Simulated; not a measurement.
## BaTiO3: single-point calculation

The run: single-point calculation of BaTiO3 (5 atoms in the cell). Method and program: DFT, r2SCAN+U, PAW, plane waves, scalar-relativistic, Ueff = 3 eV on Ti d, spin-polarised.

The structure derives from an entry of the Crystallography Open Database. It belongs to a series of runs on one base structure; here: total moment fixed at 0 μB. Figures and captions count atoms from 1; the log counts them from 0 in places.

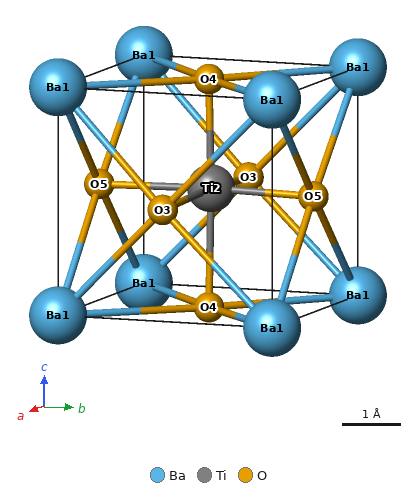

Fig. 1: The structure (ball-and-stick view of the cell of the calculation, seen slightly off an axis; atoms are numbered from 1 in the order of the input). An atom can appear more than once, as a periodic image.

**Input file**
```yaml
crystal:
  lattice:
    - [3.9806, 0.0, 0.0]
    - [0.0, 2.8355, 2.8452]
    - [0.0, -2.8355, 2.8452]
  atoms:
    - { symbol: Ba, position: [0.0, 0.0, 0.0] }
    - { symbol: Ti, position: [0.5, 0.5143, 0.5143] }
    - { symbol: O, position: [0.0, 0.489, 0.489] }
    - { symbol: O, position: [0.5, 0.50443, 0.99223] }
    - { symbol: O, position: [0.5, 0.99223, 0.50443] }
magnetization:
  spin_polarized: true
  initial_magnetization: 0
  spin_locking: { lock_magnetization: hard }
hamiltonian:
  xc: r2scan
  pseudopotentials: { kind: paw }
  hubbard: { sites: [{ species: Ti, l: d, u_eff: 3.0 }] }
basis:
  ecutwfc: 500
kpoints:
  mp_grid: { grid: [5, 5, 5] }
scf:
  occupations: { method: fermi_dirac, width: 0.1 }
  lower_state_search: "off"
  max_iter: 150
output:
  forces: true
  stress: true
```

Hardware: 2 threads of AMD EPYC (Zen 3), 24 GiB of memory available, shared host.

Launched with:
```bash
dft run input.yaml --threads 2 --pin off --max-ram 5120MiB --backend cpu --events-out ev --progress --plain --runs-dir out
```

**The program's output**
```
Warning: output.stress: scf.convergence.dr2_threshold = 1e-7 eV (the SCF's general default) is looser than the 5e-10 eV advised for a printed stress (1e-10 eV for each atom of the cell: 5). What an SCF threshold leaves in a stress goes as its square root, and in the free energy as the threshold itself, and one threshold admits the most on a small cell: of the crystals measured, under no hybrid functional and no lock of the moments, on runs that ended without the residual-converged pass, on stresses that held no estimate of that error, the worst erred by over 100 MPa in a component at 1e-7 eV an atom and by under 5 at 1e-10. Set scf.convergence.dr2_threshold to 5e-10 eV or tighter. The threshold is an SCF's pass mark: one that does not reach it within its budget of iterations ends unconverged, or closes short of it on a stop that the run arms, and scf.convergence.dr2_threshold's page says what that costs each kind of run
Ba: projections on atomic orbitals take those of the free atom [Kr 4d10] 5s2 5p6 6s2, of charge +0.00 (hamiltonian.pseudopotentials.projection_atoms); the dataset's partial waves leave at most 9.7e-6 of an orbital's norm unspanned inside its sphere
Ti: projections on atomic orbitals take those of the free atom [Ne] 3s2 3p6 3d2 4s2, of charge +0.00 (hamiltonian.pseudopotentials.projection_atoms); the dataset's partial waves leave at most 4.1e-7 of an orbital's norm unspanned inside its sphere
O: projections on atomic orbitals take those of the free atom [He] 2s2 2p4, of charge +0.00 (hamiltonian.pseudopotentials.projection_atoms); the dataset's partial waves leave at most 1.9e-8 of an orbital's norm unspanned inside its sphere
Engine: dft, x86_64-unknown-linux-gnu
Pseudopotentials: kind: paw
Pseudopotential: Ba, paw, valence charge 10, recommended cutoff 500 eV (meta_gga), Ba.paw
Pseudopotential: Ti, paw, valence charge 12, recommended cutoff 500 eV (meta_gga), Ti.paw
Pseudopotential: O, paw, valence charge 6, recommended cutoff 500 eV (meta_gga), O.paw
Functional definition: r2SCAN
  parameter k0 = 0.174
  parameter k1 = 0.065
  parameter a1 = 4.9479
  exchange = r2scan_x(k0 = k0, k1 = k1, a1 = a1)
  correlation = r2scan_c
Crystal: 5 atoms, lattice volume = 64.227 Å³
Basis set: ecut = 500 eV, 1631 PW (Γ), exchange–correlation on 120×120×120 points (64 copies of the dense FFT grid, shifted against one another)
Bands: 25, of which v1, the nominal top of the filled ones, is band 20 counted from 1 (19 counted from 0)
Symmetry: 4 space group operations
Space group: Amm2 (ITA 38), of the structure as read, at distance tolerance 4.0e-5 Å
k-points: 27 of 125 (time reversal used)
Non-local potential: Ba, projectors of the file, l = 0: 3, l = 1: 2, l = 2: 2, l = 3: 2
Non-local potential: Ti, projectors of the file, l = 0: 3, l = 1: 2, l = 2: 3, l = 3: 1
Non-local potential: O, projectors of the file, l = 0: 2, l = 1: 2, l = 2: 1
PAW form: soft (Blöchl's): semilocal exchange-correlation on the pseudo side does not see the compensation charge
PAW frozen core: Ba, regenerated for the run's functional (the file was generated under x = pbe(κ = 0.804, μ = 0.2195149727645171), c = pbe(β = 0.06672455060314922))
PAW frozen core: Ti, regenerated for the run's functional (the file was generated under x = pbe(κ = 0.804, μ = 0.2195149727645171), c = pbe(β = 0.06672455060314922))
PAW frozen core: O, regenerated for the run's functional (the file was generated under x = pbe(κ = 0.804, μ = 0.2195149727645171), c = pbe(β = 0.06672455060314922))
PAW one-centre angular grid: Ba, 302 points (default); XC on 160 Gauss nodes
PAW one-centre angular grid: Ti, 590 points (default); XC on 160 Gauss nodes
PAW one-centre angular grid: O, 302 points (default); XC on 160 Gauss nodes
Initial density: superposition of atomic densities (chi_scale 0.1, normalization cell, long waves kept (reshape's long-wave potential 0.00 eV rms))
Initial wavefunctions: pseudopotential atomic-orbital guess
Functional: x = r2scan, c = r2scan; τ floored in thin density (d = 2e-4 eV/Å³)
SCF iter   1: F=—  HF=-10181.511199 eV  |F-HF|=—  |Δ(HF+E_count)|=         —  Δρ=3.27e-2 (↑3.27e-2 ↓3.27e-2)  dr2=3.76e0  dr2_τ=8.45e-2  dr2_m=0.00e0  M=0.000 μB ∫|m|=0.000 μB  β_m=0.30  ethr=3.10e-3  ⟨swp⟩=6.6  Hψ=3526  notcnv=0
preconditioner: auto → Resta (q_TF=auto, 2.521 Å⁻¹)  ε∞=4.8  [insulator: Δε(μ)=4.112 eV  Ē_g=13.046 eV  σ=0.100 eV  W_gap=1.00  n_scr=18 (ndim 8)  ℏωp=25.4 eV  f_vac=0.000  D(μ)=0.00/eV (n_scr^D=0)  ε∞_Penn≈4.8]
spin=Collinear: Resta preconditioning applied to the charge; magnetization (m = ρ↑ − ρ↓) channel mixes plain (no charge-response kernel on spin).
SCF iter   2: F=—  HF=-10181.337813 eV  |F-HF|=—  |Δ(HF+E_count)|=   1.73e-1  Δρ=2.08e-2 (↑2.08e-2 ↓2.08e-2)  dr2=1.35e0  dr2_τ=1.15e-2  dr2_m=0.00e0  M=0.000 μB ∫|m|=0.000 μB  β_m=0.48  ethr=3.10e-3  ⟨swp⟩=4.0  Hψ=1595  notcnv=0  defer=16
SCF iter   3: F=—  HF=-10181.236987 eV  |F-HF|=—  |Δ(HF+E_count)|=   1.01e-1  Δρ=7.77e-3 (↑7.77e-3 ↓7.77e-3)  dr2=1.20e-1  dr2_τ=2.64e-3  dr2_m=0.00e0  M=0.000 μB ∫|m|=0.000 μB  β_m=0.70  ethr=3.10e-3  ⟨swp⟩=3.6  Hψ=1632  notcnv=0  defer=15
SCF iter   4: F=—  HF=-10181.248610 eV  |F-HF|=—  |Δ(HF+E_count)|=   1.16e-2  Δρ=2.91e-3 (↑2.91e-3 ↓2.91e-3)  dr2=2.83e-2  dr2_τ=2.68e-4  dr2_m=0.00e0  M=0.000 μB ∫|m|=0.000 μB  β_m=0.76  ethr=3.00e-4  ⟨swp⟩=2.7  Hψ=1446  notcnv=0  defer=5
SCF iter   5: F=—  HF=-10181.247348 eV  |F-HF|=—  |Δ(HF+E_count)|=   1.26e-3  Δρ=1.65e-3 (↑1.65e-3 ↓1.65e-3)  dr2=8.34e-3  dr2_τ=1.01e-4  dr2_m=0.00e0  M=0.000 μB ∫|m|=0.000 μB  β_m=0.81  ethr=7.07e-5  ⟨swp⟩=2.4  Hψ=1323  notcnv=0  defer=5
SCF iter   6: F=—  HF=-10181.246014 eV  |F-HF|=—  |Δ(HF+E_count)|=   1.33e-3  Δρ=3.11e-4 (↑3.11e-4 ↓3.11e-4)  dr2=2.05e-4  dr2_τ=1.49e-5  dr2_m=0.00e0  M=0.000 μB ∫|m|=0.000 μB  β_m=0.77  ethr=2.09e-5  ⟨swp⟩=2.0  Hψ=1043  notcnv=0  defer=5
SCF iter   7: F=—  HF=-10181.246038 eV  |F-HF|=—  |Δ(HF+E_count)|=   2.45e-5  Δρ=1.77e-4 (↑1.77e-4 ↓1.77e-4)  dr2=8.74e-5  dr2_τ=7.72e-7  dr2_m=0.00e0  M=0.000 μB ∫|m|=0.000 μB  β_m=0.89  ethr=5.13e-7  ⟨swp⟩=2.3  Hψ=1214  notcnv=0  defer=5
SCF iter   8: F=—  HF=-10181.246021 eV  |F-HF|=—  |Δ(HF+E_count)|=   1.71e-5  Δρ=3.69e-5 (↑3.69e-5 ↓3.69e-5)  dr2=3.61e-6  dr2_τ=2.99e-8  dr2_m=0.00e0  M=0.000 μB ∫|m|=0.000 μB  β_m=0.80  ethr=2.19e-7  ⟨swp⟩=1.1  Hψ=688  notcnv=0  defer=5
SCF iter   9: F=—  HF=-10181.246021 eV  |F-HF|=—  |Δ(HF+E_count)|=   3.20e-7  Δρ=8.17e-6 (↑8.17e-6 ↓8.17e-6)  dr2=1.37e-7  dr2_τ=5.85e-9  dr2_m=0.00e0  M=0.000 μB ∫|m|=0.000 μB  β_m=0.69  ethr=9.02e-9  ⟨swp⟩=2.0  Hψ=945  notcnv=0  defer=5
SCF iter  10: F=-10181.246021 eV  HF=-10181.246021 eV  |F-HF|=1.56e-9  |Δ(HF+E_count)|=   1.58e-8  Δρ=1.25e-6 (↑1.25e-6 ↓1.25e-6)  dr2=1.67e-9  dr2_τ=1.74e-10  dr2_m=0.00e0  M=0.000 μB ∫|m|=0.000 μB  ethr=2.50e-10  ⟨swp⟩=4.0  Hψ=2115  notcnv=0
SCF 1 converged in 10 iterations: F = -10181.246021 eV  dr2 = 1.67e-9
  greatest PAW one-centre occupation: 1.000 electrons in one spin orbital (limit 2), on the Ti atom at site 1 (counted from 0), in its partial waves of l = 0
```

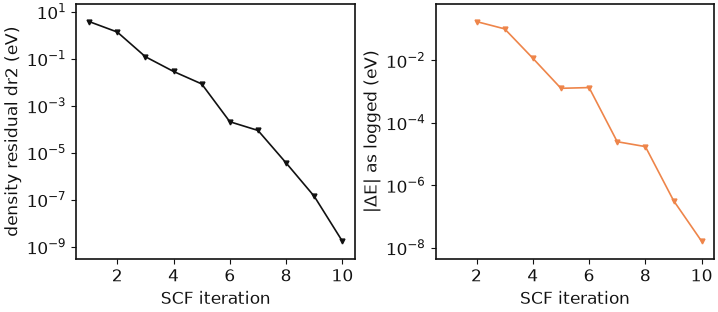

Fig. 2: Convergence of the self-consistent field: density residual dr2 and size of the energy change against the SCF iteration. The residual falls at every step.

```
SCF converged after 10 iterations
Stability checked in part: among states of this total moment the steps that led to this state did not find it unstable. No probe was made; neither looks for a lower state of another moment (fixed_total_moment; see scf.lower_state_search)
Magnetization: 0.0000 μB (20.0000 up, 20.0000 down)
Absolute magnetization: 0.0000 μB (∫|ρ↑−ρ↓|)
Spin contamination: 0.0000 ħ² per cell (⟨S²⟩ above its minimum at these occupations)
Per-site moments (μB) at R_I (Å): [(0.0, 1.1478248100000001), (0.0, 0.79202284327491), (0.0, 0.8231437884119138), (0.0, 0.79202284327491), (0.0, 0.79202284327491)]
Free energy (F): -10181.246021 eV
Harris-Foulkes:  -10181.246021 eV  (|F-HF|=1.56e-9)
Internal energy: -10181.246020 eV  (E = F + TS)
E sigma→0 (E₀):  -10181.246021 eV
Entropy (-TS):   -0.000001 eV (-0.000 meV/atom)
Fermi energy:    11.447400 (↑ 11.447400, ↓ 11.447400) eV
--- Per-component energies (eV) ---
  E_band       = -176.474278
  E_kinetic    = 973.790337
  E_local      = -2095.590836  (includes V_loc(G=0)·N_el)
  E_nonlocal   = 198.351377
  E_hartree    = 816.528698
  E_xc         = -475.709106
  E_vxc        = -604.703897  (∫ρ·V_xc dr)
  E_hubbard    = 2.490529  (on-site DFT+U / exact-exchange correction)
  E_vhub       = 1.748927  (the Hubbard potential's part of the band-sum identity)
  E_paw        = -6784.394491  (= ΣΔE_a)
  E_vpaw       = -319.865154  (= ΣTr[D̂ρ^β])
  E_aug_tail   = 0.003123  (compensation charges beyond the density's cutoff)
  E_vtau       = 36.734188  (kinetic-family band-sum trace: ∫τ·v_τ [+ j·A + Jᵃ·Aᵃ] dr)
  E_ewald      = -2816.436787
  E_core_change = -0.278864  (= ΣΔE_core)
  E_smearing   = -0.000001  (= −TS)
  E_closure    = -0.000000  (closes the sum)
  Σ components = -10181.246021   (vs F -10181.246021, Δ=0.00e0)
--- Forces (eV/Å), atoms counted from 1 ---
  atom   1  Ba     0.00000000     0.00000000     0.22350087
  atom   2  Ti     0.00000000     0.00000000    -0.04917111
  atom   3  O      0.00000000     0.00000000     0.23510982
  atom   4  O     -0.00000000    -0.00509667    -0.20468658
  atom   5  O     -0.00000000     0.00509667    -0.20468658
  max |Σ_I F_I| component: 6.64e-5 eV/Å
--- Stress (GPa, compression-positive) ---
        0.755108       0.000000       0.000000
        0.000000       0.745419      -0.000000
        0.000000      -0.000000       0.070368
  P = ⅓ Tr σ = 0.5236 GPa (5.236 kbar)
Occupation matrices written to [file]
```

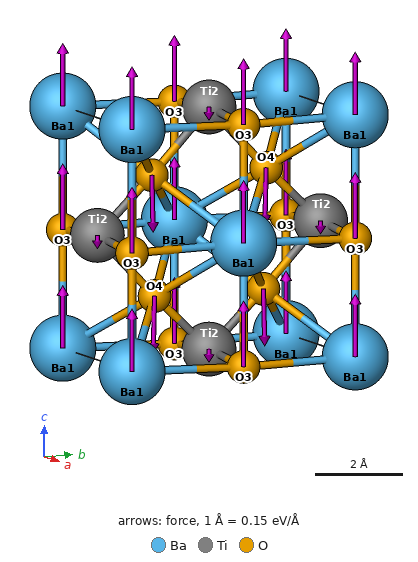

Fig. 3: Forces on the atoms as pink arrows (ball-and-stick view of the cell 2 times as large as that of the calculation, set on its symmetry axes, seen slightly off an axis; atoms are numbered from 1 in the order of the input). The largest act on O3 (0.24 eV/Å); Ba1 (0.22 eV/Å); O4, O5 (0.20 eV/Å). The geometry is not a stationary point of this energy.

**Summary**

| quantity | value |
| --- | --- |
| outcome | converged |
| space group (tolerance 0.01 Å) | Amm2 (38) |
| electrons treated | 40 |
| free energy | −10181.2460 eV |
| Fermi energy | 11.447 eV |
| net moment of the cell | 0.00 μB |
| integrated absolute moment | 0.00 μB |
| pressure | 0.52 GPa |
| largest force (length of the vector) | 0.235 eV/Å |
| wall time | 6.6 s (CPU time 13 s) |
| peak memory | 0.59 GiB |

**Remarks**

The program warns: the SCF threshold is looser than advised for the printed stress.
